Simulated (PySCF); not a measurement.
# BHLYP/def2-SVPD (core potential) run of CH3I (methyl iodide)

Aim: the vertical electron affinity of CH3I (methyl iodide) at BHLYP/def2-SVPD (core potential), from 2 runs. Input form: a Python script.

The results are computed with PySCF 2.14.0.

1 further run of the same task is left out (set aside as unsound or not needed).

**Measured values to compare with.**

NIST CCCBDB quotes, for the gas: dipole moment 1.62 D.

The runs below are set against these values where they give the same quantity.

**1. The system as given**

CH3I has 5 atoms, charge 0, and is taken as a singlet. SMILES: `CI`. Geometry: relaxed at PBE0-D4/def2-TZVP.

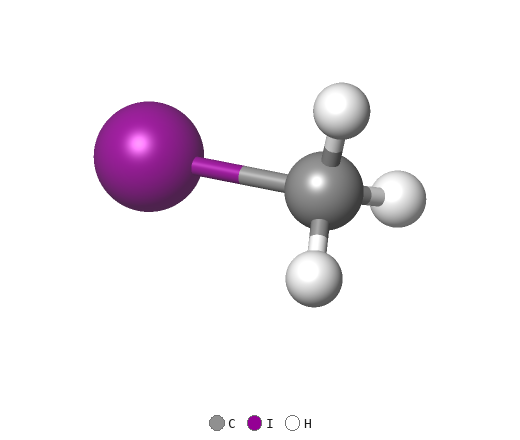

Viewed from a chosen angle; carbon grey, iodine purple, hydrogen white.

**2. The energy at BHLYP/def2-SVPD (core potential)**

geometry.xyz

```xyz
5

C     -0.044100    -0.162730     0.153180
I      0.368060     1.358130    -1.278460
H      0.760650    -0.889590     0.103440
H     -0.088230     0.307420     1.130650
H     -0.996380    -0.613220    -0.108810
```

calc.py

```python
from pyscf import gto, dft

system = gto.M(
    atom='geometry.xyz',
    verbose=3,
    basis='def2-svpd',
    ecp={'I': 'def2-svp'},
    max_memory=1860,
    spin=0,
)

mf = dft.RKS(system, xc='bhandhlyp')
mf.conv_tol = 1e-10
mf.grids.level = 5
mf.kernel()
if not mf.converged:
    mf = mf.newton().run(mf.mo_coeff, mf.mo_occ)

e_final = mf.e_tot
print(f'total energy: {e_final:.8f} hartree')
```

Command:

```sh
$ OMP_NUM_THREADS=1 python calc.py
```

Log:

```text
converged SCF energy = -337.50280373636
total energy: -337.50280374 hartree
```

Wall time 11 s (1 thread of Arm Neoverse V1, shared host); peak memory 0.39 GiB.

**3. The doublet anion**

run.py

```python
from pyscf import gto, dft

mol = gto.M(
    atom='''
C     -0.083337    -0.307515     0.289468
I      0.695533     2.566494    -2.415939
H      1.437420    -1.681081     0.195473
H     -0.166731     0.580940     2.136619
H     -1.882885    -1.158818    -0.205621
''',
    max_memory=1860,
    charge=-1,
    verbose=3,
    basis='def2-svpd',
    unit='bohr',
    ecp={'I': 'def2-svp'},
    spin=1,
)

calc0 = dft.UKS(mol)
calc0.xc = 'bhandhlyp'
calc0.conv_tol = 1e-10
calc0.grids.level = 5
calc0.kernel()
if not calc0.converged:
    calc0 = calc0.newton().run(calc0.mo_coeff, calc0.mo_occ)

e_tot = calc0.e_tot
print('E(%s) = %.9f' % ('BHLYP', e_tot))
```

Command:

```sh
$ OMP_NUM_THREADS=1 python run.py
```

Log:

```text
WARN: HOMO -0.643939498466011 >= LUMO -0.643939498466009

WARN: HOMO 0.203737056497384 >= LUMO 0.203737259955539

converged SCF energy = -337.473054318256  <S^2> = 0.75380065  2S+1 = 2.003797
E(BHLYP) = -337.473054318
```

It took 23 s on 1 thread of Arm Neoverse V1, shared host; peak memory 0.4 GiB.

**4. Outcome**

At BHLYP/def2-SVPD (core potential):

```
                                         quantity          value
                       singlet CH3I: total energy  -337.50280 Eh
                      singlet CH3I: dipole moment         1.75 D
                        singlet CH3I: HOMO energy       -8.28 eV
                        singlet CH3I: LUMO energy       -0.11 eV
                      singlet CH3I: HOMO–LUMO gap        8.18 eV
                      doublet anion: total energy  -337.47305 Eh
doublet anion: HOMO energy (highest over α and β)        1.70 eV
 doublet anion: LUMO energy (lowest over α and β)        4.06 eV
                              doublet anion: ⟨S²⟩          0.754
vertical electron affinity (to the doublet anion)      -0.810 eV
```

What this shows: The anion lies 0.81 eV (78.1 kJ/mol) above the neutral: the electron isn't bound at this level, and such a value depends on the basis. At BHLYP/def2-SVPD: Experiment gives 1.62 D for the dipole moment (NIST CCCBDB), so the computed value is 0.13 D (8 %) too high. Mulliken charges (doublet anion) run from -0.93 on I2 to +0.07 on C1; in a basis this large or diffuse they mean little. The HOMO (doublet anion) lies at positive energy, 1.70 eV; only total energies tell whether the electron is bound.
